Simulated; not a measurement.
Geometry relaxation of CH$_{5}$FOSSi

- system: CH$_{5}$FOSSi
- method: RKS PBE0-D4/def2-TZVP

The geometry: PBE-D4/def2-SVP start.

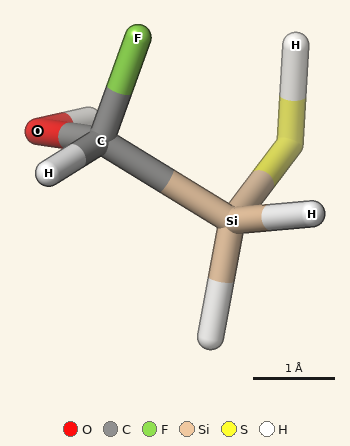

*The input geometry (stick view, seen at a tilt).*

Input file:
```yaml
crystal:
  periodic: [false, false, false]
  atoms:
    - {symbol: O, position_ang: [-0.873834, 0.848658, 1.329498]}
    - {symbol: C, position_ang: [0.376183, 0.418757, 0.951874]}
    - {symbol: F, position_ang: [1.099649, 1.452045, 0.295549]}
    - {symbol: Si, position_ang: [0.273315, -0.994178, -0.361386]}
    - {symbol: S, position_ang: [-1.159597, -0.174632, -1.776750]}
    - {symbol: H, position_ang: [-1.434773, 0.849461, 0.516506]}
    - {symbol: H, position_ang: [0.940863, 0.171917, 1.878154]}
    - {symbol: H, position_ang: [1.602044, -1.299058, -0.990390]}
    - {symbol: H, position_ang: [-0.368067, -2.240114, 0.175378]}
    - {symbol: H, position_ang: [-0.372583, 0.916044, -2.015434]}
basis:
  gaussian: {orbitals: def2-TZVP}
hamiltonian: {xc: pbe0, dispersion: d4}
relax: {f_tol: 0.005, max_steps: 150}
```

Machine: 4 threads of Arm Neoverse V2, 23 GiB of memory available, shared host.

Run as:
```bash
dft run in.yaml --threads 4 --pin off --events-out ev --progress --plain --max-ram 10444MiB
```

What the program printed:
```
Functional definition: PBE0
  name "PBE0"
  cite "Adamo & Barone, J. Chem. Phys. 110, 6158 (1999) doi:10.1063/1.478522"
  cite "Perdew, Burke & Ernzerhof, Phys. Rev. Lett. 77, 3865 (1996) doi:10.1103/PhysRevLett.77.3865"
  parent pbe
  parameter a = 0.25
  parameter kappa = 0.804
  parameter beta = 0.06672455060314922
  exchange = (1 - a)*pbe_x(kappa = kappa, mu = beta*pi^2/3) + a*exact_x
  correlation = pbe_c(beta = beta)
1246 factors; their error is unknown
mean field evaluation 1: about -24582.3724 eV, gradient 4.5e1 eV
mean field evaluation 2: about -24578.9209 eV, gradient 6.4e1 eV
mean field evaluation 4: about -24585.8403 eV, gradient 3.1e0 eV
mean field evaluation 8: about -24585.8561 eV, gradient 6.2e-2 eV
mean field evaluation 16: about -24585.9226 eV, gradient 9.2e-5 eV
mean field -24585.92263085 eV, -903.5159917467 hartree, gradient 4.1e-5 eV, S^2 0.000000; 0 other end points of the search recorded, 0 dependent functions left out
the calculation of the forces begins
reference -24585.92265978 eV, -903.5159928099 hartree; 29, 29 occupied and 168, 168 virtual orbitals, 1246 factors
relax step   1: F+E_penalty+E_count = -24586.12071429 eV  Δ(F+E_penalty+E_count) = +0.000e0 eV  max|allowed force component| = 7.946e-1 eV/Å  Δτ_max = 0.0000 Å  (28 SCF iters, accepted)
these checks for a lower state are left out or cut short: starts, cluster_reference, orbital_swaps, neighbouring_geometries, increment
1246 factors; their error is unknown
mean field -24585.96925896 eV, -903.5177052983 hartree, gradient 9.1e-6 eV, S^2 0.000000; 0 other end points of the search recorded, 0 dependent functions left out
the calculation of the forces begins
reference -24585.96928782 eV, -903.5177063590 hartree; 29, 29 occupied and 168, 168 virtual orbitals, 1246 factors
relax step   2: F+E_penalty+E_count = -24586.16660113 eV  Δ(F+E_penalty+E_count) = -4.589e-2 eV  max|allowed force component| = 3.688e-1 eV/Å  Δτ_max = 0.0827 Å  (32 SCF iters, accepted)
these checks for a lower state are left out or cut short: starts, cluster_reference, orbital_swaps, neighbouring_geometries, increment
1246 factors; their error is unknown
mean field evaluation 32: about -24585.9769 eV, gradient 8.9e-6 eV
mean field -24585.97688084 eV, -903.5179853972 hartree, gradient 8.9e-6 eV, S^2 0.000000; 0 other end points of the search recorded, 0 dependent functions left out
the calculation of the forces begins
reference -24585.97690967 eV, -903.5179864567 hartree; 29, 29 occupied and 168, 168 virtual orbitals, 1246 factors
relax step   3: F+E_penalty+E_count = -24586.17388241 eV  Δ(F+E_penalty+E_count) = -7.281e-3 eV  max|allowed force component| = 9.173e-2 eV/Å  Δτ_max = 0.0606 Å  (32 SCF iters, accepted)
these checks for a lower state are left out or cut short: starts, cluster_reference, orbital_swaps, neighbouring_geometries, increment
1246 factors; their error is unknown
mean field -24585.97935894 eV, -903.5180764659 hartree, gradient 8.8e-6 eV, S^2 0.000000; 0 other end points of the search recorded, 0 dependent functions left out
the calculation of the forces begins
reference -24585.97938776 eV, -903.5180775249 hartree; 29, 29 occupied and 168, 168 virtual orbitals, 1246 factors
relax step   4: F+E_penalty+E_count = -24586.17586402 eV  Δ(F+E_penalty+E_count) = -1.982e-3 eV  max|allowed force component| = 9.354e-2 eV/Å  Δτ_max = 0.0685 Å  (32 SCF iters, accepted)
these checks for a lower state are left out or cut short: starts, cluster_reference, orbital_swaps, neighbouring_geometries, increment
1246 factors; their error is unknown
mean field -24585.98046942 eV, -903.5181172751 hartree, gradient 8.8e-6 eV, S^2 0.000000; 0 other end points of the search recorded, 0 dependent functions left out
the calculation of the forces begins
reference -24585.98049826 eV, -903.5181183351 hartree; 29, 29 occupied and 168, 168 virtual orbitals, 1246 factors
relax step   5: F+E_penalty+E_count = -24586.17691374 eV  Δ(F+E_penalty+E_count) = -1.050e-3 eV  max|allowed force component| = 3.354e-2 eV/Å  Δτ_max = 0.0146 Å  (33 SCF iters, accepted)
these checks for a lower state are left out or cut short: starts, cluster_reference, orbital_swaps, neighbouring_geometries, increment
1246 factors; their error is unknown
mean field -24585.98075640 eV, -903.5181278215 hartree, gradient 8.8e-6 eV, S^2 0.000000; 0 other end points of the search recorded, 0 dependent functions left out
the calculation of the forces begins
reference -24585.98078525 eV, -903.5181288818 hartree; 29, 29 occupied and 168, 168 virtual orbitals, 1246 factors
relax step   6: F+E_penalty+E_count = -24586.17709847 eV  Δ(F+E_penalty+E_count) = -1.847e-4 eV  max|allowed force component| = 2.227e-2 eV/Å  Δτ_max = 0.0066 Å  (33 SCF iters, accepted)
these checks for a lower state are left out or cut short: starts, cluster_reference, orbital_swaps, neighbouring_geometries, increment
1246 factors; their error is unknown
mean field -24585.98109472 eV, -903.5181402546 hartree, gradient 8.8e-6 eV, S^2 0.000000; 0 other end points of the search recorded, 0 dependent functions left out
the calculation of the forces begins
reference -24585.98112358 eV, -903.5181413151 hartree; 29, 29 occupied and 168, 168 virtual orbitals, 1246 factors
relax step   7: F+E_penalty+E_count = -24586.17726714 eV  Δ(F+E_penalty+E_count) = -1.687e-4 eV  max|allowed force component| = 8.130e-3 eV/Å  Δτ_max = 0.0142 Å  (32 SCF iters, accepted)
these checks for a lower state are left out or cut short: starts, cluster_reference, orbital_swaps, neighbouring_geometries, increment
1246 factors; their error is unknown
mean field evaluation 64: about -24585.9812 eV, gradient 1.2e-4 eV
mean field -24585.98116145 eV, -903.5181427067 hartree, gradient 8.8e-6 eV, S^2 0.000000; 0 other end points of the search recorded, 0 dependent functions left out
the calculation of the forces begins
reference -24585.98119030 eV, -903.5181437668 hartree; 29, 29 occupied and 168, 168 virtual orbitals, 1246 factors
relax step   8: F+E_penalty+E_count = -24586.17735413 eV  Δ(F+E_penalty+E_count) = -8.699e-5 eV  max|allowed force component| = 9.319e-3 eV/Å  Δτ_max = 0.0115 Å  (32 SCF iters, accepted)
these checks for a lower state are left out or cut short: starts, cluster_reference, orbital_swaps, neighbouring_geometries, increment
1246 factors; their error is unknown
mean field -24585.98118353 eV, -903.5181435181 hartree, gradient 8.8e-6 eV, S^2 0.000000; 0 other end points of the search recorded, 0 dependent functions left out
the calculation of the forces begins
reference -24585.98121237 eV, -903.5181445781 hartree; 29, 29 occupied and 168, 168 virtual orbitals, 1246 factors
relax step   9: F+E_penalty+E_count = -24586.17736997 eV  Δ(F+E_penalty+E_count) = -1.585e-5 eV  max|allowed force component| = 5.671e-3 eV/Å  Δτ_max = 0.0028 Å  (34 SCF iters, accepted)
these checks for a lower state are left out or cut short: starts, cluster_reference, orbital_swaps, neighbouring_geometries, increment
1246 factors; their error is unknown
mean field -24585.98119646 eV, -903.5181439935 hartree, gradient 8.8e-6 eV, S^2 0.000000; 0 other end points of the search recorded, 0 dependent functions left out
the calculation of the forces begins
reference -24585.98122531 eV, -903.5181450534 hartree; 29, 29 occupied and 168, 168 virtual orbitals, 1246 factors
relax step  10: F+E_penalty+E_count = -24586.17737246 eV  Δ(F+E_penalty+E_count) = -2.489e-6 eV  max|allowed force component| = 1.925e-3 eV/Å  Δτ_max = 0.0013 Å  (34 SCF iters, accepted)
1246 factors; their error is unknown
mean field evaluation 96: about -24585.9145 eV, gradient 6.1e-2 eV
```

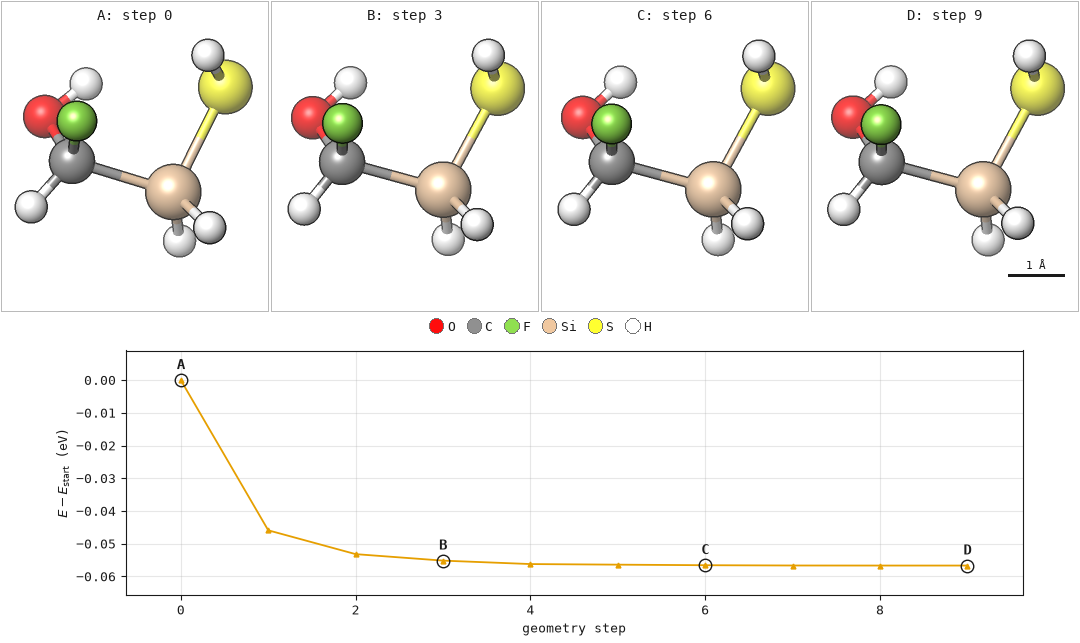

*Frames of the relaxation (ball-and-stick view, seen on its broad side) above the curves, on which the letters mark them (the first geometry is step 0 here and step 1 in the log).*

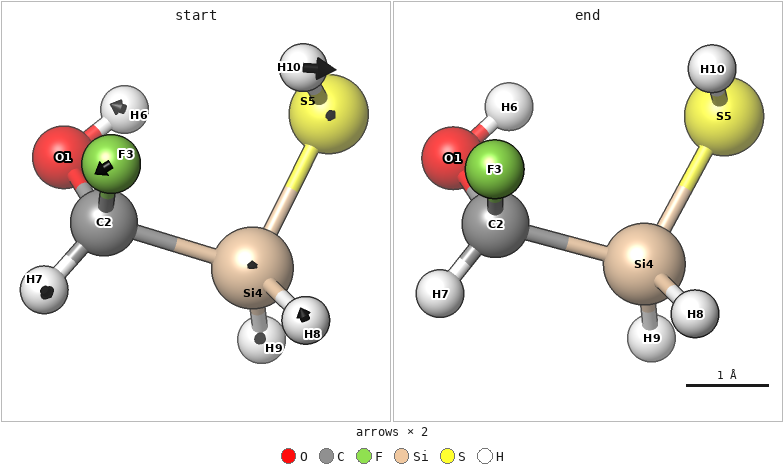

*Before (left) and after (right) the relaxation, at one scale (ball-and-stick view, seen on its broad side). The black arrows give the displacements, magnified 2 times.*

After 9 geometry steps the energy has fallen by 0.057 eV. The largest force component goes from 0.79 to 0.0019 eV/Å. The atom that moves furthest after the best rigid fit is H10 (0.21 Å). Largest moves by element: H 0.21 Å, F 0.12 Å, S 0.06 Å, Si 0.05 Å, O 0.04 Å, C 0.02 Å. Distances before and after: Si4–S5 2.174 → 2.141 Å, S5–H10 1.366 → 1.345 Å, C2–F3 1.422 → 1.403 Å, O1–H6 0.988 → 0.969 Å. Among the angles that change: C2–Si4–S5 101.6° → 105.4°, F3–C2–Si4 104.2° → 106.5°. (Atoms are counted from 1 in the order of the input.)

```
mean field -24585.98119646 eV, -903.5181439935 hartree, gradient 8.8e-6 eV, S^2 0.000000; 1 other end points of the search recorded, 0 dependent functions left out
the calculation of the forces begins
reference -24585.98122531 eV, -903.5181450534 hartree; 29, 29 occupied and 168, 168 virtual orbitals, 1246 factors
Total energy: -24586.17740131 eV, -903.5253543884 hartree
Atom 0 at    -0.853340     0.861081     1.359230 Å, force    -0.000545     0.000889    -0.001507 eV/Å
Atom 1 at     0.376631     0.401769     0.966028 Å, force    -0.000303    -0.001492     0.001925 eV/Å
Atom 2 at     1.131452     1.447083     0.413647 Å, force     0.000088     0.000285    -0.000107 eV/Å
Atom 3 at     0.258664    -0.952578    -0.381097 Å, force     0.000516     0.000454    -0.000387 eV/Å
Atom 4 at    -1.172879    -0.224774    -1.796719 Å, force    -0.000306    -0.000296    -0.000182 eV/Å
Atom 5 at    -1.419856     0.931966     0.576877 Å, force    -0.000197     0.000305     0.000493 eV/Å
Atom 6 at     0.906620     0.087890     1.870059 Å, force     0.000950    -0.000211    -0.000361 eV/Å
Atom 7 at     1.582229    -1.212169    -0.995664 Å, force    -0.000118     0.000083     0.000246 eV/Å
Atom 8 at    -0.331592    -2.192326     0.177794 Å, force     0.000035     0.000096    -0.000148 eV/Å
Atom 9 at    -0.394729     0.800959    -2.187156 Å, force    -0.000119    -0.000113     0.000027 eV/Å
Dipole moment:     0.049561    -0.253261    -0.135429 e Å
```

Trajectory as extended XYZ (Å, eV, eV/Å), 10 frames, from step=1 to step=10:
```
10
Properties=species:S:1:pos:R:3:forces:R:3 step=1 energy=-24586.12071
O    -0.8738    0.8487    1.3295    0.0143   0.0115  -0.7946
C     0.3762    0.4188    0.9519    0.2516  -0.2043   0.1657
F     1.0996    1.4520    0.2955   -0.3152  -0.2849   0.3671
Si    0.2733   -0.9942   -0.3614   -0.1676   0.0412  -0.1706
S    -1.1596   -0.1746   -1.7768    0.5891   0.2005   0.1695
H    -1.4348    0.8495    0.5165    0.3572   0.0301   0.6622
H     0.9409    0.1719    1.8782   -0.2922   0.2170  -0.5383
H     1.6020   -1.2991   -0.9904   -0.2940   0.1020   0.1620
H    -0.3681   -2.2401    0.1754    0.1525   0.2826  -0.0723
H    -0.3726    0.9160   -2.0154   -0.2956  -0.3956   0.0492
10
Properties=species:S:1:pos:R:3:forces:R:3 step=2 energy=-24586.16660
O    -0.8602    0.8499    1.3490   -0.0855  -0.0281  -0.3688
C     0.3746    0.4038    0.9562    0.1671   0.0674   0.0054
F     1.0983    1.4500    0.3380   -0.1226  -0.1580   0.1228
Si    0.2610   -0.9798   -0.3725   -0.0336   0.0941  -0.0211
S    -1.1494   -0.1955   -1.7963    0.1999   0.0931   0.0527
H    -1.4283    0.8739    0.5550    0.1257   0.0309   0.3112
H     0.9355    0.1491    1.8657   -0.0938  -0.0008  -0.1636
H     1.5854   -1.2664   -0.9836   -0.0655   0.0239   0.0490
H    -0.3580   -2.2134    0.1799    0.0245   0.0705  -0.0339
H    -0.3758    0.8774   -2.0885   -0.1163  -0.1930   0.0463
10
Properties=species:S:1:pos:R:3:forces:R:3 step=3 energy=-24586.17388
O    -0.8551    0.8520    1.3588    0.0322  -0.0148   0.0210
C     0.3737    0.4031    0.9542    0.0505   0.0917  -0.0676
F     1.1031    1.4545    0.3671   -0.0270  -0.0525   0.0302
Si    0.2595   -0.9607   -0.3825   -0.0691  -0.0525   0.0491
S    -1.1594   -0.2181   -1.7980    0.0545   0.0361  -0.0167
H    -1.4281    0.9059    0.5808   -0.0528   0.0094  -0.0194
H     0.9284    0.1180    1.8506    0.0068  -0.0268   0.0465
H     1.5865   -1.2378   -0.9778    0.0223   0.0050  -0.0239
H    -0.3575   -2.1910    0.1637    0.0241  -0.0371   0.0439
H    -0.3680    0.8230   -2.1139   -0.0416   0.0414  -0.0630
10
Properties=species:S:1:pos:R:3:forces:R:3 step=4 energy=-24586.17586
O    -0.8526    0.8521    1.3675    0.0260  -0.0057   0.0839
C     0.3742    0.4001    0.9603    0.0334   0.0542  -0.0516
F     1.1098    1.4498    0.3847   -0.0035  -0.0170   0.0128
Si    0.2572   -0.9589   -0.3784    0.0385   0.0371  -0.0003
S    -1.1521   -0.2165   -1.8028   -0.0935  -0.0136  -0.0577
H    -1.4277    0.9172    0.5934   -0.0565   0.0085  -0.0710
H     0.9241    0.1018    1.8551    0.0162  -0.0158   0.0666
H     1.5850   -1.2298   -0.9742    0.0303  -0.0096  -0.0169
H    -0.3464   -2.1920    0.1769   -0.0231  -0.0212   0.0020
H    -0.3882    0.8249   -2.1794    0.0323  -0.0170   0.0321
10
Properties=species:S:1:pos:R:3:forces:R:3 step=5 energy=-24586.17691
O    -0.8528    0.8530    1.3667   -0.0117  -0.0007   0.0071
C     0.3749    0.4017    0.9605    0.0317   0.0269  -0.0335
F     1.1104    1.4508    0.3847   -0.0014  -0.0063   0.0109
Si    0.2570   -0.9578   -0.3802    0.0012   0.0014   0.0035
S    -1.1576   -0.2183   -1.8056   -0.0116  -0.0048  -0.0033
H    -1.4279    0.9162    0.5903   -0.0119   0.0052  -0.0014
H     0.9245    0.1046    1.8576   -0.0040  -0.0131   0.0205
H     1.5848   -1.2296   -0.9789    0.0075   0.0004  -0.0093
H    -0.3476   -2.1920    0.1746   -0.0040  -0.0071   0.0036
H    -0.3825    0.8204   -2.1667    0.0043  -0.0019   0.0019
10
Properties=species:S:1:pos:R:3:forces:R:3 step=6 energy=-24586.17710
O    -0.8527    0.8543    1.3666   -0.0106   0.0011   0.0000
C     0.3753    0.4022    0.9611    0.0223   0.0103  -0.0154
F     1.1137    1.4510    0.3904    0.0006  -0.0010   0.0064
Si    0.2571   -0.9565   -0.3808   -0.0018  -0.0048   0.0003
S    -1.1602   -0.2210   -1.8060   -0.0041  -0.0036   0.0044
H    -1.4273    0.9209    0.5899   -0.0029   0.0013   0.0018
H     0.9217    0.1007    1.8593   -0.0076  -0.0063   0.0071
H     1.5846   -1.2262   -0.9823    0.0007   0.0013  -0.0041
H    -0.3453   -2.1918    0.1748    0.0012  -0.0017   0.0030
H    -0.3836    0.8153   -2.1700    0.0023   0.0033  -0.0036
10
Properties=species:S:1:pos:R:3:forces:R:3 step=7 energy=-24586.17727
O    -0.8527    0.8570    1.3652   -0.0035   0.0037  -0.0013
C     0.3761    0.4025    0.9627    0.0035  -0.0076   0.0068
F     1.1216    1.4504    0.4022    0.0011   0.0015   0.0020
Si    0.2574   -0.9543   -0.3817    0.0017  -0.0056  -0.0038
S    -1.1654   -0.2250   -1.8050    0.0010   0.0005   0.0081
H    -1.4252    0.9290    0.5875    0.0058  -0.0036  -0.0013
H     0.9151    0.0928    1.8632   -0.0069   0.0041  -0.0078
H     1.5839   -1.2194   -0.9883   -0.0059   0.0012   0.0012
H    -0.3393   -2.1915    0.1766    0.0035   0.0037   0.0000
H    -0.3882    0.8073   -2.1795   -0.0001   0.0022  -0.0041
10
Properties=species:S:1:pos:R:3:forces:R:3 step=8 energy=-24586.17735
O    -0.8537    0.8596    1.3613    0.0055  -0.0039  -0.0093
C     0.3761    0.4016    0.9657    0.0063   0.0012   0.0040
F     1.1282    1.4479    0.4112    0.0017   0.0044  -0.0025
Si    0.2585   -0.9528   -0.3815   -0.0061   0.0014   0.0070
S    -1.1718   -0.2235   -1.7974    0.0019  -0.0009  -0.0015
H    -1.4204    0.9310    0.5790   -0.0049   0.0014   0.0035
H     0.9092    0.0894    1.8685   -0.0044  -0.0032   0.0016
H     1.5824   -1.2139   -0.9943    0.0014   0.0009  -0.0020
H    -0.3333   -2.1916    0.1776    0.0001  -0.0019  -0.0007
H    -0.3921    0.8013   -2.1871   -0.0015   0.0006  -0.0001
10
Properties=species:S:1:pos:R:3:forces:R:3 step=9 energy=-24586.17737
O    -0.8535    0.8606    1.3595    0.0028  -0.0007   0.0024
C     0.3767    0.4018    0.9660   -0.0057   0.0009  -0.0034
F     1.1305    1.4475    0.4129    0.0021  -0.0003   0.0011
Si    0.2586   -0.9527   -0.3810   -0.0010   0.0013  -0.0018
S    -1.1724   -0.2244   -1.7970    0.0000  -0.0012   0.0010
H    -1.4202    0.9315    0.5773    0.0013  -0.0006  -0.0004
H     0.9074    0.0882    1.8697   -0.0005   0.0015   0.0011
H     1.5820   -1.2127   -0.9956    0.0012  -0.0003   0.0002
H    -0.3321   -2.1921    0.1780   -0.0002  -0.0009   0.0000
H    -0.3939    0.8012   -2.1868    0.0000   0.0003  -0.0002
10
Properties=species:S:1:pos:R:3:forces:R:3 step=10 energy=-24586.17737
O    -0.8533    0.8611    1.3592   -0.0005   0.0009  -0.0015
C     0.3766    0.4018    0.9660   -0.0003  -0.0015   0.0019
F     1.1315    1.4471    0.4136    0.0001   0.0003  -0.0001
Si    0.2587   -0.9526   -0.3811    0.0005   0.0005  -0.0004
S    -1.1729   -0.2248   -1.7967   -0.0003  -0.0003  -0.0002
H    -1.4199    0.9320    0.5769   -0.0002   0.0003   0.0005
H     0.9066    0.0879    1.8701    0.0009  -0.0002  -0.0004
H     1.5822   -1.2122   -0.9957   -0.0001   0.0001   0.0002
H    -0.3316   -2.1923    0.1778    0.0000   0.0001  -0.0001
H    -0.3947    0.8010   -2.1872   -0.0001  -0.0001   0.0000
```

Key numbers:

```tsv
quantity	value
outcome	converged
total energy	−24586.1774 eV
mean-field energy	−24585.9812 eV
dispersion energy	−0.1962 eV
SCF solution under orbital rotations	stable
largest force (length of the vector) at the end	0.002 eV/Å
dipole moment	1.40 D
wall time	30 s (CPU time 1.8 min)
peak memory	0.53 GiB
```
